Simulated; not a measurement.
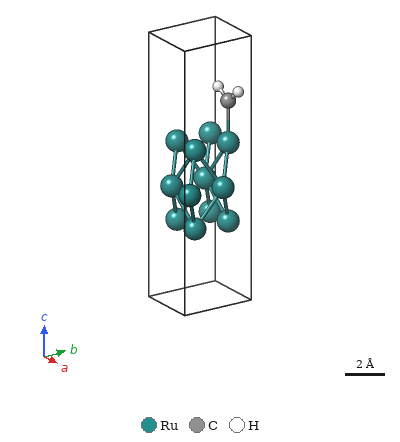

*The input geometry (ball-and-stick view of the cell of the calculation, with the vacuum cut short, seen slightly off an axis). An atom can appear more than once, as a periodic image.*

# Geometry relaxation, with input and output: Ru12H2C (part 1 of 3)

- system: Ru12H2C (slab, 15 atoms in the cell)
- method: DFT PBE+D3(BJ), scalar-relativistic, plane waves, PAW, no spin polarisation

The structure derives from an entry of the Crystallography Open Database. The input holds or restrains some coordinates. Forces given for the steps count only the free coordinates.

**Input**
```yaml
crystal:
  lattice:
    - [5.3951895541, 0.0, 0.0]
    - [-2.697594777, 4.672371212, 0.0]
    - [0.0, 0.0, 23.8753382569]
  atoms:
    - { symbol: Ru, position: [0.1666666667, 0.3333333333, 0.3560158984] }
    - { symbol: Ru, position: [0.1666666667, 0.8333333333, 0.3560158984] }
    - { symbol: Ru, position: [0.6666666667, 0.3333333333, 0.3560158984] }
    - { symbol: Ru, position: [0.6666666667, 0.8333333333, 0.3560158984] }
    - { symbol: Ru, position: [0.3333333333, 0.1666666667, 0.44275018] }
    - { symbol: Ru, position: [0.3333333333, 0.6666666667, 0.44275018] }
    - { symbol: Ru, position: [0.8333333333, 0.1666666667, 0.44275018] }
    - { symbol: Ru, position: [0.8333333333, 0.6666666667, 0.44275018] }
    - { symbol: Ru, position: [0.1666666667, 0.3333333333, 0.5294846069] }
    - { symbol: Ru, position: [0.1666666667, 0.8333333333, 0.5294846069] }
    - { symbol: Ru, position: [0.6666666667, 0.3333333333, 0.5294846069] }
    - { symbol: Ru, position: [0.6666666667, 0.8333333333, 0.5294846069] }
    - { symbol: C, position: [0.6666666667, 0.8333333333, 0.6224675828] }
    - { symbol: H, position: [0.479866045, 0.7833231999, 0.6479968657] }
    - { symbol: H, position: [0.8534672884, 0.8833434667, 0.6479968657] }
basis:
  ecutwfc: 420
kpoints:
  mp_grid: { grid: [6, 6, 1] }
hamiltonian:
  xc: pbe
  dispersion: d3bj
scf:
  occupations: { method: gaussian, width: 0.1 }
output:
  forces: true
  eigenvalues: true
  write_density: true
  write_potential: true
  elf: true
  volumetric_format: npy
relax:
  adjacent_minimum: "off"
  f_tol: 0.03
  max_steps: 70
  constraints: [{ sites: [0, 1, 2, 3] }]
efield:
  axis: 3
  dipole_correction: true
```

Hardware: 8 threads of Intel Xeon @ 2.50GHz (Skylake/Cascade Lake), 189 GiB of memory available, shared host.

Run as:
```bash
dft run input.yaml --threads 8 --pin off --max-ram 22528MiB --backend cpu --events-out ev --progress --plain --runs-dir out
```

**The program's output**
```
Engine: dft, x86_64-unknown-linux-gnu
Pseudopotentials: kind: paw
Pseudopotential: Ru, paw, valence charge 16, recommended cutoff 420 eV (normal), Ru.paw
Pseudopotential: C, paw, valence charge 4, recommended cutoff 420 eV (normal), C.paw
Pseudopotential: H, paw, valence charge 1, recommended cutoff 420 eV (normal), H.paw
Functional definition: PBE
  parameter kappa = 0.804
  parameter beta = 0.06672455060314922
  exchange = pbe_x(kappa = kappa, mu = beta*pi^2/3)
  correlation = pbe_c(beta = beta)
Crystal: 15 atoms, lattice volume = 601.857 Å³
Basis set: ecut = 420 eV, 11653 PW (Γ), exchange–correlation on 80×80×320 points (8 copies of the dense FFT grid, shifted against one another)
Bands: 119, of which v1, the nominal top of the filled ones, is band 99 counted from 1 (98 counted from 0)
Symmetry: 1 space group operations
Space group: P1 (ITA 1), of the structure as read, at distance tolerance 8.4e-5 Å
k-points: 20 of 36 (time reversal used)
Non-local potential: Ru, projectors of the file, l = 0: 3, l = 1: 2, l = 2: 2, l = 3: 1
Non-local potential: C, projectors of the file, l = 0: 2, l = 1: 2, l = 2: 1
Non-local potential: H, projectors of the file, l = 0: 2, l = 1: 1
PAW form: soft (Blöchl's): semilocal exchange-correlation on the pseudo side does not see the compensation charge
PAW one-centre angular grid: Ru, 590 points (default); XC on 64 Gauss nodes
PAW one-centre angular grid: C, 110 points (default); XC on 64 Gauss nodes
PAW one-centre angular grid: H, 110 points (default); XC on 64 Gauss nodes
Initial density: superposition of atomic densities (neutral atoms: chi_scale 0, normalization atom), corrected by the library's trained network
Initial wavefunctions: pseudopotential atomic-orbital guess
Functional: x = pbe(κ = 0.804, μ = 0.2195149727645171), c = pbe(β = 0.06672455060314922)
SCF iter   1: F=—  HF=-70823.373506 eV  |F-HF|=—  |Δ(HF+E_count)|=         —  Δρ=1.47e-2  dr2=7.20e0  ethr=1.77e-3  p=0.122 e·Å  D=3.65e-2 V/Å  ΔV_dip=-0.87 eV  dr2_dipole=1.57e0  V_vac-E_F(+/−)=3.82/4.69 eV  ⟨swp⟩=8.0  Hψ=10193  notcnv=0
efield: sawtooth ramp at fractional position 0.9520 (placed from the atoms, in the widest stretch of the axis that holds none; the zero of the levels goes with the place), width 0.1000; the density the first Hamiltonian is built on has a dipole p = 0.122 e·Å; the dipole correction subtracts the counter field D = 3.65e-2 V/Å, which shifts the + side's vacuum level by -0.87 eV against the − side's; the planar-averaged density in the ramp window peaks in size at 1.3e-5 e/Å³
preconditioner: auto → LDOS  [metal: Δε(μ)=0.003 eV  Ē_g=4.560 eV  σ=0.100 eV  W_gap=0.02  n_scr=94 (ndim 8)  ℏωp=15.3 eV  f_vac=0.632  D(μ)=7.33/eV (n_scr^D=40)  β→1.0]
SCF iter   2: F=—  HF=-70823.392015 eV  |F-HF|=—  |Δ(HF+E_count)|=   1.85e-2  Δρ=1.72e-2  dr2=6.43e0  ethr=1.77e-3  p=0.098 e·Å  D=2.95e-2 V/Å  ΔV_dip=-0.70 eV  dr2_dipole=4.57e-1  V_vac-E_F(+/−)=4.28/4.98 eV  ⟨swp⟩=2.0  Hψ=2933  notcnv=0  defer=189
SCF iter   3: F=—  HF=-70823.111078 eV  |F-HF|=—  |Δ(HF+E_count)|=   2.81e-1  Δρ=3.84e-3  dr2=2.24e-1  ethr=1.77e-3  p=0.106 e·Å  D=3.18e-2 V/Å  ΔV_dip=-0.76 eV  dr2_dipole=2.55e-2  V_vac-E_F(+/−)=4.20/4.96 eV  ⟨swp⟩=2.0  Hψ=2759  notcnv=0  defer=186
SCF iter   4: F=—  HF=-70823.111125 eV  |F-HF|=—  |Δ(HF+E_count)|=   4.67e-5  Δρ=1.99e-3  dr2=5.33e-2  ethr=1.13e-4  p=0.104 e·Å  D=3.12e-2 V/Å  ΔV_dip=-0.74 eV  dr2_dipole=1.27e-3  V_vac-E_F(+/−)=4.30/5.04 eV  ⟨swp⟩=2.0  Hψ=3351  notcnv=0  defer=115
SCF iter   5: F=—  HF=-70823.109350 eV  |F-HF|=—  |Δ(HF+E_count)|=   1.77e-3  Δρ=8.83e-4  dr2=1.60e-2  ethr=2.69e-5  p=0.101 e·Å  D=3.05e-2 V/Å  ΔV_dip=-0.73 eV  dr2_dipole=3.58e-3  V_vac-E_F(+/−)=4.33/5.06 eV  ⟨swp⟩=1.9  Hψ=2974  notcnv=0  defer=91
SCF iter   6: F=—  HF=-70823.110062 eV  |F-HF|=—  |Δ(HF+E_count)|=   7.12e-4  Δρ=2.53e-4  dr2=5.60e-4  ethr=8.09e-6  p=0.101 e·Å  D=3.03e-2 V/Å  ΔV_dip=-0.72 eV  dr2_dipole=1.24e-4  V_vac-E_F(+/−)=4.34/5.06 eV  ⟨swp⟩=1.6  Hψ=2499  notcnv=0  defer=91
SCF iter   7: F=—  HF=-70823.110355 eV  |F-HF|=—  |Δ(HF+E_count)|=   2.93e-4  Δρ=9.27e-5  dr2=1.07e-4  ethr=2.83e-7  p=0.100 e·Å  D=3.01e-2 V/Å  ΔV_dip=-0.72 eV  dr2_dipole=2.39e-6  V_vac-E_F(+/−)=4.34/5.06 eV  ⟨swp⟩=2.2  Hψ=3353  notcnv=0  defer=95
SCF iter   8: F=—  HF=-70823.110365 eV  |F-HF|=—  |Δ(HF+E_count)|=   9.27e-6  Δρ=4.64e-5  dr2=2.48e-5  ethr=5.38e-8  p=0.100 e·Å  D=3.00e-2 V/Å  ΔV_dip=-0.72 eV  dr2_dipole=1.85e-6  V_vac-E_F(+/−)=4.34/5.06 eV  ⟨swp⟩=2.0  Hψ=3350  notcnv=0  defer=99
SCF iter   9: F=-70823.110362 eV  HF=-70823.110367 eV  |F-HF|=5.74e-6  |Δ(HF+E_count)|=   2.75e-6  Δρ=1.93e-5  dr2=6.63e-6  ethr=1.14e-8  p=0.100 e·Å  D=3.00e-2 V/Å  ΔV_dip=-0.72 eV  dr2_dipole=1.42e-6  V_vac-E_F(+/−)=4.34/5.06 eV  ⟨swp⟩=24.0  Hψ=24021  notcnv=0
SCF 1 converged in 9 iterations: F = -70823.110362 eV  dr2 = 6.63e-6
  greatest PAW one-centre occupation: 0.998 electrons in one spin orbital (limit 2), on the Ru atom at site 9 (counted from 0), in its partial waves of l = 0
relax step   1: F+E_penalty+E_count = -70823.11036151 eV  Δ(F+E_penalty+E_count) = +0.000e0 eV  max|allowed force component| = 2.897e0 eV/Å  Δτ_max = 0.0000 Å  (9 SCF iters, dr2 threshold 2.25e-5 eV, accepted)
Initial density: handed on by an earlier stage of this run
Initial wavefunctions: those handed on with the density
iter 1 solved again at ethr=3.65e-4 eV; its pass at ethr=3.10e-3 eV (dr2=7.23e-1 eV) is discarded
SCF iter   1: F=—  HF=-70823.758350 eV  |F-HF|=—  |Δ(HF+E_count)|=         —  Δρ=1.11e-2  dr2=7.41e-1  ethr=3.65e-4  p=0.100 e·Å  D=3.00e-2 V/Å  ΔV_dip=-0.72 eV  dr2_dipole=4.76e-2  V_vac-E_F(+/−)=4.35/5.07 eV  ⟨swp⟩=1.6  Hψ=8411  notcnv=0  defer=110
efield: sawtooth ramp at fractional position 0.9520 (handed on by an earlier solve), width 0.1000; the density the first Hamiltonian is built on has a dipole p = 0.100 e·Å; the dipole correction subtracts the counter field D = 3.00e-2 V/Å, which shifts the + side's vacuum level by -0.72 eV against the − side's; the planar-averaged density in the ramp window peaks in size at 1.3e-6 e/Å³
preconditioner: auto → LDOS  [metal: Δε(μ)=0.007 eV  Ē_g=4.587 eV  σ=0.100 eV  W_gap=0.04  n_scr=94 (ndim 8)  ℏωp=15.3 eV  f_vac=0.632  D(μ)=11.03/eV (n_scr^D=66)  β→1.0]
SCF iter   2: F=—  HF=-70823.700097 eV  |F-HF|=—  |Δ(HF+E_count)|=   5.83e-2  Δρ=5.34e-3  dr2=3.68e-1  ethr=3.65e-4  p=0.145 e·Å  D=4.35e-2 V/Å  ΔV_dip=-1.04 eV  dr2_dipole=3.89e-2  V_vac-E_F(+/−)=4.03/5.07 eV  ⟨swp⟩=3.0  Hψ=3904  notcnv=0  defer=110
SCF iter   3: F=—  HF=-70823.674338 eV  |F-HF|=—  |Δ(HF+E_count)|=   2.58e-2  Δρ=2.16e-3  dr2=7.02e-2  ethr=1.86e-4  p=0.123 e·Å  D=3.70e-2 V/Å  ΔV_dip=-0.88 eV  dr2_dipole=1.05e-2  V_vac-E_F(+/−)=4.18/5.06 eV  ⟨swp⟩=2.0  Hψ=3683  notcnv=0  defer=111
SCF iter   4: F=—  HF=-70823.669820 eV  |F-HF|=—  |Δ(HF+E_count)|=   4.52e-3  Δρ=5.84e-4  dr2=5.92e-3  ethr=3.55e-5  p=0.121 e·Å  D=3.63e-2 V/Å  ΔV_dip=-0.87 eV  dr2_dipole=1.17e-3  V_vac-E_F(+/−)=4.20/5.06 eV  ⟨swp⟩=2.2  Hψ=3486  notcnv=0  defer=116
SCF iter   5: F=—  HF=-70823.669476 eV  |F-HF|=—  |Δ(HF+E_count)|=   3.43e-4  Δρ=3.10e-4  dr2=1.24e-3  ethr=2.99e-6  p=0.120 e·Å  D=3.62e-2 V/Å  ΔV_dip=-0.86 eV  dr2_dipole=1.21e-4  V_vac-E_F(+/−)=4.20/5.06 eV  ⟨swp⟩=2.0  Hψ=3206  notcnv=0  defer=116
SCF iter   6: F=—  HF=-70823.669468 eV  |F-HF|=—  |Δ(HF+E_count)|=   8.38e-6  Δρ=1.31e-4  dr2=3.31e-4  ethr=6.26e-7  p=0.120 e·Å  D=3.61e-2 V/Å  ΔV_dip=-0.86 eV  dr2_dipole=7.72e-5  V_vac-E_F(+/−)=4.20/5.06 eV  ⟨swp⟩=2.1  Hψ=3297  notcnv=0  defer=116
SCF iter   7: F=-70823.669478 eV  HF=-70823.669494 eV  |F-HF|=1.56e-5  |Δ(HF+E_count)|=   2.56e-5  Δρ=4.79e-5  dr2=2.70e-5  ethr=5.05e-8  p=0.120 e·Å  D=3.61e-2 V/Å  ΔV_dip=-0.86 eV  dr2_dipole=1.39e-6  V_vac-E_F(+/−)=4.20/5.06 eV  ⟨swp⟩=22.2  Hψ=25715  notcnv=0
SCF 2 converged in 7 iterations: F = -70823.669478 eV  dr2 = 2.70e-5
relax step   2: F+E_penalty+E_count = -70823.66947802 eV  Δ(F+E_penalty+E_count) = -5.591e-1 eV  max|allowed force component| = 4.943e-1 eV/Å  Δτ_max = 0.1947 Å  (7 SCF iters, dr2 threshold 1.00e-4 eV, accepted)
[... from here on the SCF iterations and repeated set-up lines of each step are left out, up to the last step ...]
SCF 3 converged in 7 iterations: F = -70823.641222 eV  dr2 = 7.42e-6
relax step   3: F+E_penalty+E_count = -70823.64122203 eV  Δ(F+E_penalty+E_count) = +2.826e-2 eV  max|allowed force component| = 8.142e-1 eV/Å  Δτ_max = 0.1933 Å  (7 SCF iters, dr2 threshold 1.53e-5 eV, rejected (line search))
SCF 4 converged in 9 iterations: F = -70823.692994 eV  dr2 = 3.14e-8
relax step   4: F+E_penalty+E_count = -70823.69299420 eV  Δ(F+E_penalty+E_count) = -2.352e-2 eV  max|allowed force component| = 1.886e-1 eV/Å  Δτ_max = 0.0938 Å  (9 SCF iters, accepted)
SCF 5 converged in 7 iterations: F = -70823.696439 eV  dr2 = 2.42e-7
relax step   5: F+E_penalty+E_count = -70823.69643904 eV  Δ(F+E_penalty+E_count) = -3.445e-3 eV  max|allowed force component| = 1.014e-1 eV/Å  Δτ_max = 0.1000 Å  (7 SCF iters, dr2 threshold 2.22e-6 eV, accepted)
SCF 6 converged in 7 iterations: F = -70823.703015 eV  dr2 = 1.33e-6
relax step   6: F+E_penalty+E_count = -70823.70301493 eV  Δ(F+E_penalty+E_count) = -6.576e-3 eV  max|allowed force component| = 1.924e-1 eV/Å  Δτ_max = 0.1440 Å  (7 SCF iters, dr2 threshold 1.50e-6 eV, accepted)
SCF 7 converged in 7 iterations: F = -70823.738019 eV  dr2 = 5.33e-6
relax step   7: F+E_penalty+E_count = -70823.73801867 eV  Δ(F+E_penalty+E_count) = -3.500e-2 eV  max|allowed force component| = 2.718e-1 eV/Å  Δτ_max = 0.1979 Å  (7 SCF iters, dr2 threshold 1.07e-5 eV, accepted)
SCF 8 converged in 6 iterations: F = -70823.799750 eV  dr2 = 2.06e-5
relax step   8: F+E_penalty+E_count = -70823.79974992 eV  Δ(F+E_penalty+E_count) = -6.173e-2 eV  max|allowed force component| = 4.076e-1 eV/Å  Δτ_max = 0.1953 Å  (6 SCF iters, dr2 threshold 7.39e-5 eV, accepted)
SCF 9 converged in 6 iterations: F = -70823.891178 eV  dr2 = 1.76e-5
relax step   9: F+E_penalty+E_count = -70823.89117789 eV  Δ(F+E_penalty+E_count) = -9.143e-2 eV  max|allowed force component| = 4.708e-1 eV/Å  Δτ_max = 0.1950 Å  (6 SCF iters, dr2 threshold 1.00e-4 eV, accepted)
SCF 10 converged in 6 iterations: F = -70824.016067 eV  dr2 = 1.68e-5
relax step  10: F+E_penalty+E_count = -70824.01606676 eV  Δ(F+E_penalty+E_count) = -1.249e-1 eV  max|allowed force component| = 4.788e-1 eV/Å  Δτ_max = 0.1951 Å  (6 SCF iters, dr2 threshold 1.00e-4 eV, accepted)
SCF 11 converged in 6 iterations: F = -70824.174792 eV  dr2 = 1.25e-5
relax step  11: F+E_penalty+E_count = -70824.17479245 eV  Δ(F+E_penalty+E_count) = -1.587e-1 eV  max|allowed force component| = 4.887e-1 eV/Å  Δτ_max = 0.1951 Å  (6 SCF iters, dr2 threshold 1.00e-4 eV, accepted)
SCF 12 converged in 6 iterations: F = -70824.363195 eV  dr2 = 1.32e-5
relax step  12: F+E_penalty+E_count = -70824.36319461 eV  Δ(F+E_penalty+E_count) = -1.884e-1 eV  max|allowed force component| = 4.285e-1 eV/Å  Δτ_max = 0.1943 Å  (6 SCF iters, dr2 threshold 1.00e-4 eV, accepted)
SCF 13 converged in 6 iterations: F = -70824.497619 eV  dr2 = 3.21e-5
relax step  13: F+E_penalty+E_count = -70824.49761872 eV  Δ(F+E_penalty+E_count) = -1.344e-1 eV  max|allowed force component| = 2.395e-1 eV/Å  Δτ_max = 0.1947 Å  (6 SCF iters, dr2 threshold 1.00e-4 eV, accepted)
SCF 14 converged in 7 iterations: F = -70824.553200 eV  dr2 = 2.83e-6
relax step  14: F+E_penalty+E_count = -70824.55319974 eV  Δ(F+E_penalty+E_count) = -5.558e-2 eV  max|allowed force component| = 2.350e-1 eV/Å  Δτ_max = 0.1967 Å  (7 SCF iters, dr2 threshold 1.79e-5 eV, accepted)
SCF 15 converged in 7 iterations: F = -70824.591596 eV  dr2 = 2.13e-6
relax step  15: F+E_penalty+E_count = -70824.59159567 eV  Δ(F+E_penalty+E_count) = -3.840e-2 eV  max|allowed force component| = 3.563e-1 eV/Å  Δτ_max = 0.1944 Å  (7 SCF iters, dr2 threshold 1.72e-5 eV, accepted)
SCF 16 converged in 6 iterations: F = -70824.614516 eV  dr2 = 1.69e-5
relax step  16: F+E_penalty+E_count = -70824.61451620 eV  Δ(F+E_penalty+E_count) = -2.292e-2 eV  max|allowed force component| = 2.834e-1 eV/Å  Δτ_max = 0.1931 Å  (6 SCF iters, dr2 threshold 1.00e-4 eV, accepted)
SCF 17 converged in 6 iterations: F = -70824.609353 eV  dr2 = 2.10e-6
relax step  17: F+E_penalty+E_count = -70824.60935345 eV  Δ(F+E_penalty+E_count) = +5.163e-3 eV  max|allowed force component| = 8.449e-1 eV/Å  Δτ_max = 0.1086 Å  (6 SCF iters, dr2 threshold 5.08e-5 eV, rejected (line search))
SCF 18 converged in 7 iterations: F = -70824.622523 eV  dr2 = 4.35e-8
relax step  18: F+E_penalty+E_count = -70824.62252331 eV  Δ(F+E_penalty+E_count) = -8.007e-3 eV  max|allowed force component| = 8.024e-2 eV/Å  Δτ_max = 0.0537 Å  (7 SCF iters, accepted)
SCF iter   1: F=—  HF=-70824.625400 eV  |F-HF|=—  |Δ(HF+E_count)|=         —  Δρ=2.01e-3  dr2=9.81e-3  ethr=1.15e-4  p=0.117 e·Å  D=3.52e-2 V/Å  ΔV_dip=-0.84 eV  dr2_dipole=2.10e-5  V_vac-E_F(+/−)=4.20/5.04 eV  ⟨swp⟩=3.0  Hψ=4244  notcnv=0  defer=111
efield: sawtooth ramp at fractional position 0.9520 (handed on by an earlier solve), width 0.1000; the density the first Hamiltonian is built on has a dipole p = 0.117 e·Å; the dipole correction subtracts the counter field D = 3.52e-2 V/Å, which shifts the + side's vacuum level by -0.84 eV against the − side's; the planar-averaged density in the ramp window peaks in size at 2.1e-6 e/Å³
preconditioner: auto → LDOS  [metal: Δε(μ)=0.024 eV  Ē_g=4.734 eV  σ=0.100 eV  W_gap=0.14  n_scr=94 (ndim 8)  ℏωp=15.3 eV  f_vac=0.641  D(μ)=7.17/eV (n_scr^D=40)  β→1.0]
SCF iter   2: F=—  HF=-70824.624857 eV  |F-HF|=—  |Δ(HF+E_count)|=   5.42e-4  Δρ=4.44e-4  dr2=1.48e-3  ethr=4.95e-6  p=0.117 e·Å  D=3.50e-2 V/Å  ΔV_dip=-0.84 eV  dr2_dipole=9.56e-6  V_vac-E_F(+/−)=4.20/5.04 eV  ⟨swp⟩=3.0  Hψ=3830  notcnv=0  defer=111
SCF iter   3: F=—  HF=-70824.624602 eV  |F-HF|=—  |Δ(HF+E_count)|=   2.55e-4  Δρ=2.69e-4  dr2=9.07e-4  ethr=7.46e-7  p=0.117 e·Å  D=3.51e-2 V/Å  ΔV_dip=-0.84 eV  dr2_dipole=2.40e-5  V_vac-E_F(+/−)=4.20/5.04 eV  ⟨swp⟩=3.1  Hψ=4163  notcnv=0  defer=111
SCF iter   4: F=—  HF=-70824.624466 eV  |F-HF|=—  |Δ(HF+E_count)|=   1.36e-4  Δρ=8.46e-5  dr2=3.99e-5  ethr=4.58e-7  p=0.117 e·Å  D=3.51e-2 V/Å  ΔV_dip=-0.84 eV  dr2_dipole=4.07e-7  V_vac-E_F(+/−)=4.20/5.04 eV  ⟨swp⟩=2.0  Hψ=3252  notcnv=0  defer=111
SCF iter   5: F=—  HF=-70824.624949 eV  |F-HF|=—  |Δ(HF+E_count)|=   4.83e-4  Δρ=2.20e-5  dr2=3.16e-6  ethr=2.01e-8  p=0.117 e·Å  D=3.51e-2 V/Å  ΔV_dip=-0.84 eV  dr2_dipole=3.94e-8  V_vac-E_F(+/−)=4.20/5.04 eV  ⟨swp⟩=3.0  Hψ=4515  notcnv=0  defer=111
SCF iter   6: F=—  HF=-70824.624949 eV  |F-HF|=—  |Δ(HF+E_count)|=   1.65e-7  Δρ=9.78e-6  dr2=1.21e-6  ethr=1.60e-9  p=0.117 e·Å  D=3.51e-2 V/Å  ΔV_dip=-0.84 eV  dr2_dipole=1.10e-9  V_vac-E_F(+/−)=4.20/5.04 eV  ⟨swp⟩=2.3  Hψ=3911  notcnv=0  defer=111
SCF iter   7: F=-70824.624949 eV  HF=-70824.624949 eV  |F-HF|=6.58e-8  |Δ(HF+E_count)|=   5.06e-8  Δρ=2.25e-6  dr2=4.12e-8  ethr=5.05e-11  p=0.117 e·Å  D=3.51e-2 V/Å  ΔV_dip=-0.84 eV  dr2_dipole=9.40e-10  V_vac-E_F(+/−)=4.20/5.04 eV  ⟨swp⟩=18.6  Hψ=21987  notcnv=0
SCF 19 converged in 7 iterations: F = -70824.624949 eV  dr2 = 4.12e-8
relax step  19: F+E_penalty+E_count = -70824.62494912 eV  Δ(F+E_penalty+E_count) = -2.426e-3 eV  max|allowed force component| = 7.099e-3 eV/Å  Δτ_max = 0.0761 Å  (7 SCF iters, accepted)
```

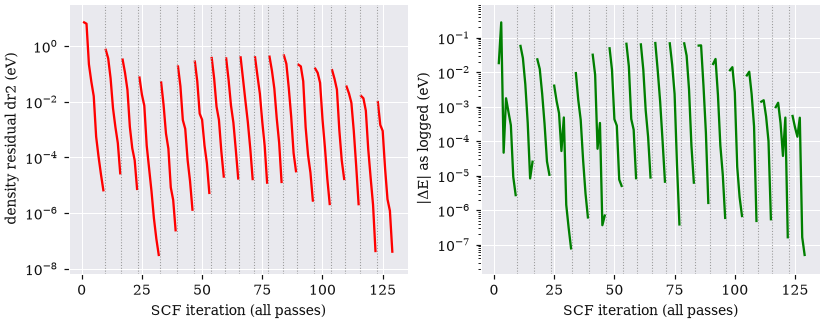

*Convergence of the self-consistent field: density residual dr2 and size of the energy change against the SCF iteration. The dotted lines part the SCF passes of the relaxation: geometry steps, rejected trials and re-solves on a re-selected basis.*

The 19 passes take 6 to 9 iterations each, 129 in all.

Timing: the PBE+D3(BJ) relaxation behind this (15 atoms in its input) took 11 min of wall time on 8 threads of Intel Xeon at 2.5 GHz (Skylake/Cascade Lake). The machine was shared with other jobs. The program was a development build.
